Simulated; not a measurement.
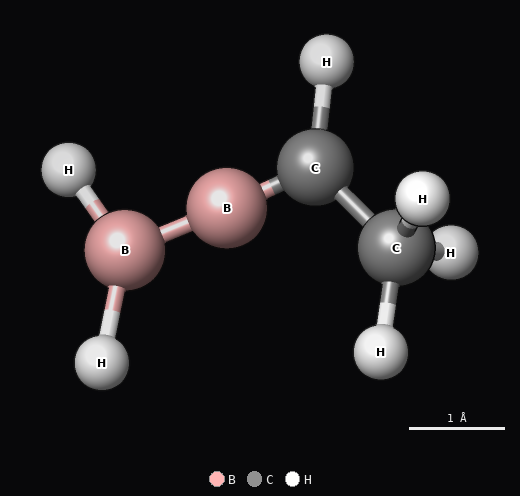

*The input geometry (ball-and-stick view, seen at a tilt).*

Bond lengths as drawn: B–B 1.16 Å, B–C 1.03 Å, B–H 1.10 to 1.26 Å, C–C 1.27 Å and C–H 1.07 to 1.17 Å.

# Geometry relaxation, with input and output: C2H6B2 (part 1 of 2)

C2H6B2, computed with RKS PBE-D4/def2-SVP.

Figures and captions count atoms from 1; the log counts them from 0 in places.

## Log
```
Functional definition: PBE
  name "PBE"
  cite "Perdew, Burke & Ernzerhof, Phys. Rev. Lett. 77, 3865 (1996) doi:10.1103/PhysRevLett.77.3865"
  parent pbe
  parameter kappa = 0.804
  parameter beta = 0.06672455060314922
  exchange = pbe_x(kappa = kappa, mu = beta*pi^2/3)
  correlation = pbe_c(beta = beta)
972 factors; their error is unknown
mean field evaluation 1: about -3479.0113 eV, gradient 8.4e1 eV
mean field evaluation 2: about -3426.3615 eV, gradient 1.6e2 eV
mean field evaluation 4: about -3495.8879 eV, gradient 3.0e1 eV
mean field evaluation 8: about -3498.6205 eV, gradient 2.5e-1 eV
mean field evaluation 16: about -3498.5883 eV, gradient 1.0e-4 eV
mean field -3498.58834979 eV, -128.5707504263 hartree, gradient 1.5e-5 eV, S^2 0.000000; 0 other end points of the search recorded, 0 dependent functions left out
the calculation of the forces begins
reference -3498.58838351 eV, -128.5707516655 hartree; 14, 14 occupied and 72, 72 virtual orbitals, 972 factors
relax step   1: F+E_penalty+E_count = -3498.75398655 eV  Δ(F+E_penalty+E_count) = +0.000e0 eV  max|allowed force component| = 4.444e1 eV/Å  Δτ_max = 0.0000 Å  (27 SCF iters, accepted)
these checks for a lower state are left out or cut short: starts, cluster_reference, orbital_swaps, neighbouring_geometries, increment
972 factors; their error is unknown
mean field -3508.14845521 eV, -128.9220778205 hartree, gradient 1.2e-5 eV, S^2 0.000000; 0 other end points of the search recorded, 0 dependent functions left out
the calculation of the forces begins
reference -3508.14848895 eV, -128.9220790604 hartree; 14, 14 occupied and 72, 72 virtual orbitals, 972 factors
relax step   2: F+E_penalty+E_count = -3508.31442420 eV  Δ(F+E_penalty+E_count) = -9.560e0 eV  max|allowed force component| = 1.251e1 eV/Å  Δτ_max = 0.1947 Å  (34 SCF iters, accepted)
these checks for a lower state are left out or cut short: starts, cluster_reference, orbital_swaps, neighbouring_geometries, increment
972 factors; their error is unknown
mean field evaluation 32: about -3511.8315 eV, gradient 1.1e-3 eV
mean field -3511.83148294 eV, -129.0574265932 hartree, gradient 2.6e-5 eV, S^2 0.000000; 0 other end points of the search recorded, 0 dependent functions left out
the calculation of the forces begins
reference -3511.83151786 eV, -129.0574278765 hartree; 14, 14 occupied and 72, 72 virtual orbitals, 972 factors
relax step   3: F+E_penalty+E_count = -3511.99713147 eV  Δ(F+E_penalty+E_count) = -3.683e0 eV  max|allowed force component| = 3.483e0 eV/Å  Δτ_max = 0.1950 Å  (37 SCF iters, accepted)
these checks for a lower state are left out or cut short: starts, cluster_reference, orbital_swaps, neighbouring_geometries, increment
972 factors; their error is unknown
mean field -3513.20805489 eV, -129.1080146791 hartree, gradient 5.4e-6 eV, S^2 0.000000; 0 other end points of the search recorded, 0 dependent functions left out
the calculation of the forces begins
reference -3513.20809021 eV, -129.1080159773 hartree; 14, 14 occupied and 72, 72 virtual orbitals, 972 factors
relax step   4: F+E_penalty+E_count = -3513.36915594 eV  Δ(F+E_penalty+E_count) = -1.372e0 eV  max|allowed force component| = 9.954e-1 eV/Å  Δτ_max = 0.1950 Å  (30 SCF iters, accepted)
these checks for a lower state are left out or cut short: starts, cluster_reference, orbital_swaps, neighbouring_geometries, increment
972 factors; their error is unknown
mean field -3513.61203811 eV, -129.1228607886 hartree, gradient 8.4e-6 eV, S^2 0.000000; 0 other end points of the search recorded, 0 dependent functions left out
the calculation of the forces begins
reference -3513.61207334 eV, -129.1228620833 hartree; 14, 14 occupied and 72, 72 virtual orbitals, 972 factors
relax step   5: F+E_penalty+E_count = -3513.76943050 eV  Δ(F+E_penalty+E_count) = -4.003e-1 eV  max|allowed force component| = 6.837e-1 eV/Å  Δτ_max = 0.2000 Å  (29 SCF iters, accepted)
these checks for a lower state are left out or cut short: starts, cluster_reference, orbital_swaps, neighbouring_geometries, increment
972 factors; their error is unknown
mean field -3513.82707004 eV, -129.1307630664 hartree, gradient 7.6e-6 eV, S^2 0.000000; 0 other end points of the search recorded, 0 dependent functions left out
the calculation of the forces begins
reference -3513.82710568 eV, -129.1307643762 hartree; 14, 14 occupied and 72, 72 virtual orbitals, 972 factors
relax step   6: F+E_penalty+E_count = -3513.98092324 eV  Δ(F+E_penalty+E_count) = -2.115e-1 eV  max|allowed force component| = 4.320e-1 eV/Å  Δτ_max = 0.1949 Å  (30 SCF iters, accepted)
these checks for a lower state are left out or cut short: starts, cluster_reference, orbital_swaps, neighbouring_geometries, increment
972 factors; their error is unknown
mean field -3513.93127226 eV, -129.1345924275 hartree, gradient 1.7e-5 eV, S^2 0.000000; 0 other end points of the search recorded, 0 dependent functions left out
the calculation of the forces begins
reference -3513.93130850 eV, -129.1345937590 hartree; 14, 14 occupied and 72, 72 virtual orbitals, 972 factors
relax step   7: F+E_penalty+E_count = -3514.08185858 eV  Δ(F+E_penalty+E_count) = -1.009e-1 eV  max|allowed force component| = 3.593e-1 eV/Å  Δτ_max = 0.1998 Å  (30 SCF iters, accepted)
these checks for a lower state are left out or cut short: starts, cluster_reference, orbital_swaps, neighbouring_geometries, increment
972 factors; their error is unknown
mean field evaluation 64: about -3513.9588 eV, gradient 1.9e-1 eV
mean field -3513.92130608 eV, -129.1342261771 hartree, gradient 1.4e-5 eV, S^2 0.000000; 0 other end points of the search recorded, 0 dependent functions left out
the calculation of the forces begins
reference -3513.92134278 eV, -129.1342275258 hartree; 14, 14 occupied and 72, 72 virtual orbitals, 972 factors
relax step   8: F+E_penalty+E_count = -3514.07120130 eV  Δ(F+E_penalty+E_count) = +1.066e-2 eV  max|allowed force component| = 4.787e-1 eV/Å  Δτ_max = 0.1995 Å  (30 SCF iters, rejected (line search))
these checks for a lower state are left out or cut short: starts, cluster_reference, orbital_swaps, neighbouring_geometries, increment
972 factors; their error is unknown
mean field -3513.95475869 eV, -129.1354555376 hartree, gradient 7.7e-6 eV, S^2 0.000000; 0 other end points of the search recorded, 0 dependent functions left out
the calculation of the forces begins
reference -3513.95479519 eV, -129.1354568792 hartree; 14, 14 occupied and 72, 72 virtual orbitals, 972 factors
relax step   9: F+E_penalty+E_count = -3514.10405599 eV  Δ(F+E_penalty+E_count) = -2.220e-2 eV  max|allowed force component| = 1.163e-1 eV/Å  Δτ_max = 0.0914 Å  (29 SCF iters, accepted)
these checks for a lower state are left out or cut short: starts, cluster_reference, orbital_swaps, neighbouring_geometries, increment
972 factors; their error is unknown
mean field -3513.95837502 eV, -129.1355884353 hartree, gradient 2.7e-5 eV, S^2 0.000000; 0 other end points of the search recorded, 0 dependent functions left out
the calculation of the forces begins
reference -3513.95841135 eV, -129.1355897707 hartree; 14, 14 occupied and 72, 72 virtual orbitals, 972 factors
relax step  10: F+E_penalty+E_count = -3514.10711936 eV  Δ(F+E_penalty+E_count) = -3.063e-3 eV  max|allowed force component| = 8.128e-2 eV/Å  Δτ_max = 0.1000 Å  (30 SCF iters, accepted)
these checks for a lower state are left out or cut short: starts, cluster_reference, orbital_swaps, neighbouring_geometries, increment
972 factors; their error is unknown
mean field -3513.95858310 eV, -129.1355960824 hartree, gradient 2.7e-5 eV, S^2 0.000000; 0 other end points of the search recorded, 0 dependent functions left out
the calculation of the forces begins
reference -3513.95861948 eV, -129.1355974193 hartree; 14, 14 occupied and 72, 72 virtual orbitals, 972 factors
relax step  11: F+E_penalty+E_count = -3514.10691644 eV  Δ(F+E_penalty+E_count) = +2.029e-4 eV  max|allowed force component| = 7.356e-2 eV/Å  Δτ_max = 0.0544 Å  (30 SCF iters, rejected (line search))
these checks for a lower state are left out or cut short: starts, cluster_reference, orbital_swaps, neighbouring_geometries, increment
972 factors; their error is unknown
mean field evaluation 96: about -3513.9594 eV, gradient 2.6e-5 eV
mean field -3513.95944472 eV, -129.1356277461 hartree, gradient 2.6e-5 eV, S^2 0.000000; 0 other end points of the search recorded, 0 dependent functions left out
the calculation of the forces begins
reference -3513.95948106 eV, -129.1356290818 hartree; 14, 14 occupied and 72, 72 virtual orbitals, 972 factors
relax step  12: F+E_penalty+E_count = -3514.10802313 eV  Δ(F+E_penalty+E_count) = -9.038e-4 eV  max|allowed force component| = 1.828e-2 eV/Å  Δτ_max = 0.0204 Å  (30 SCF iters, accepted)
```

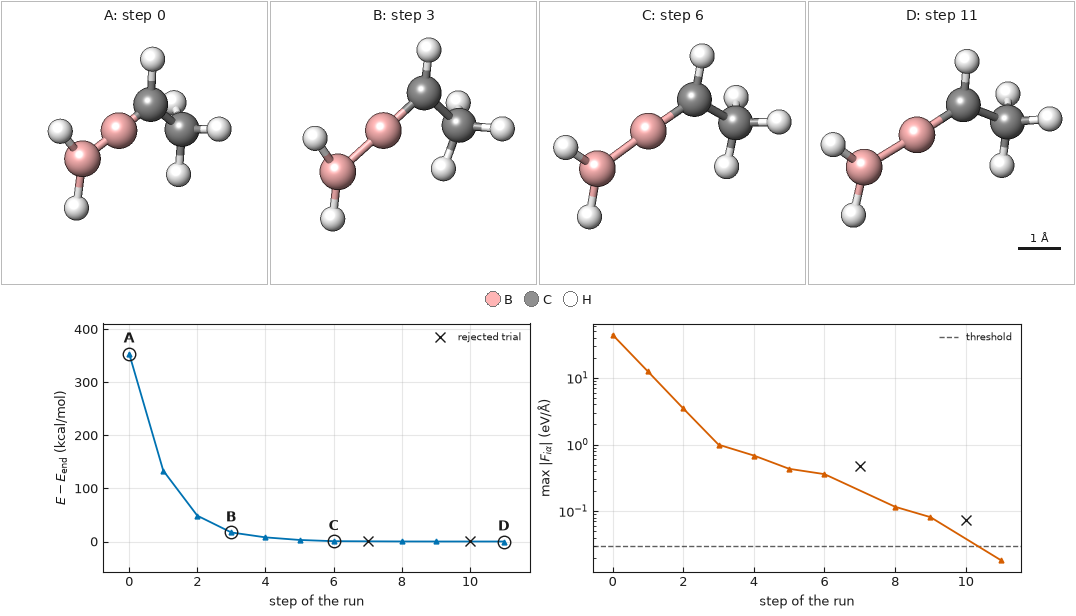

*Frames of the relaxation (ball-and-stick view, seen at a tilt) above the curves, on which the letters mark them (the first geometry is step 0 here and step 1 in the log).*

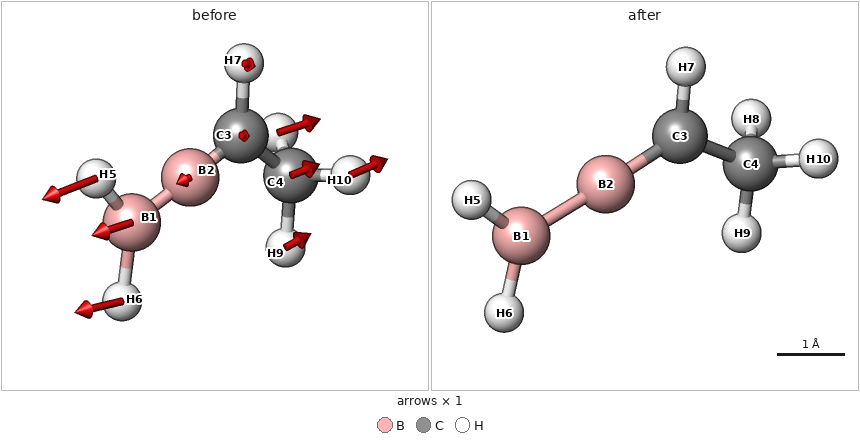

*Before (left) and after (right) the relaxation, at one scale (ball-and-stick view, seen at a tilt). The red arrows give the displacements, at true length.*

After 11 geometry steps the energy has fallen by 354.1 kcal/mol. Largest force component: 44 eV/Å at the start, 0.018 eV/Å at the end. The line search rejected the trial steps at points 7, 10 (counted from 0) and went back. H5 moves most after the best rigid fit: 1.00 Å. Largest moves by element: H 1.00 Å, B 0.74 Å, C 0.54 Å. Among the contacts that change: B1–B2 1.161 → 1.605 Å, B2–C3 1.026 → 1.422 Å, C3–C4 1.269 → 1.499 Å, B1–H5 1.095 → 1.218 Å. Among the angles that change: B2–C3–C4 109.8° → 130.5°, H8–C4–H10 125.5° → 105.9°, B2–B1–H5 102.4° → 121.4°. (Atoms are counted from 1 in the order of the input.)

```
972 factors; their error is unknown
mean field -3513.95944472 eV, -129.1356277461 hartree, gradient 2.7e-5 eV, S^2 0.000000; 1 other end points of the search recorded, 0 dependent functions left out
the calculation of the forces begins
reference -3513.95948106 eV, -129.1356290818 hartree; 14, 14 occupied and 72, 72 virtual orbitals, 972 factors
Total energy: -3514.10805948 eV, -129.1410892379 hartree
Atom 0 at    -0.636102     2.095643    -1.016777 Å, force    -0.000091     0.004281     0.005675 eV/Å
Atom 1 at    -0.227097     0.604495    -0.588268 Å, force     0.001441    -0.002516     0.003703 eV/Å
Atom 2 at     0.134894    -0.728855    -0.253104 Å, force    -0.002590     0.004014    -0.018281 eV/Å
Atom 3 at     0.466153    -1.343202     1.073544 Å, force     0.005235    -0.010037     0.008792 eV/Å
Atom 4 at    -0.861535     2.382688    -2.179261 Å, force    -0.002994     0.000836    -0.008406 eV/Å
Atom 5 at    -0.732968     2.988097    -0.191991 Å, force     0.000980    -0.002762    -0.001646 eV/Å
Atom 6 at     0.177146    -1.416610    -1.124811 Å, force    -0.000033     0.006085     0.006674 eV/Å
Atom 7 at    -0.219096    -2.188465     1.304732 Å, force    -0.001020     0.000043    -0.000165 eV/Å
Atom 8 at     0.407061    -0.619056     1.908237 Å, force    -0.000398     0.001265     0.002821 eV/Å
Atom 9 at     1.491543    -1.774736     1.067698 Å, force    -0.000529    -0.001209     0.000833 eV/Å
Dipole moment:     0.097702    -0.333067     0.133150 e Å
```

Timing: the run behind this (10 atoms in its input) took 17 s on 2 threads of Arm Neoverse V2. Launch command: `dft run in.yaml --threads 2 --pin off --events-out ev --progress --plain --max-ram 4352MiB`. The host was shared, and the program was a development build.
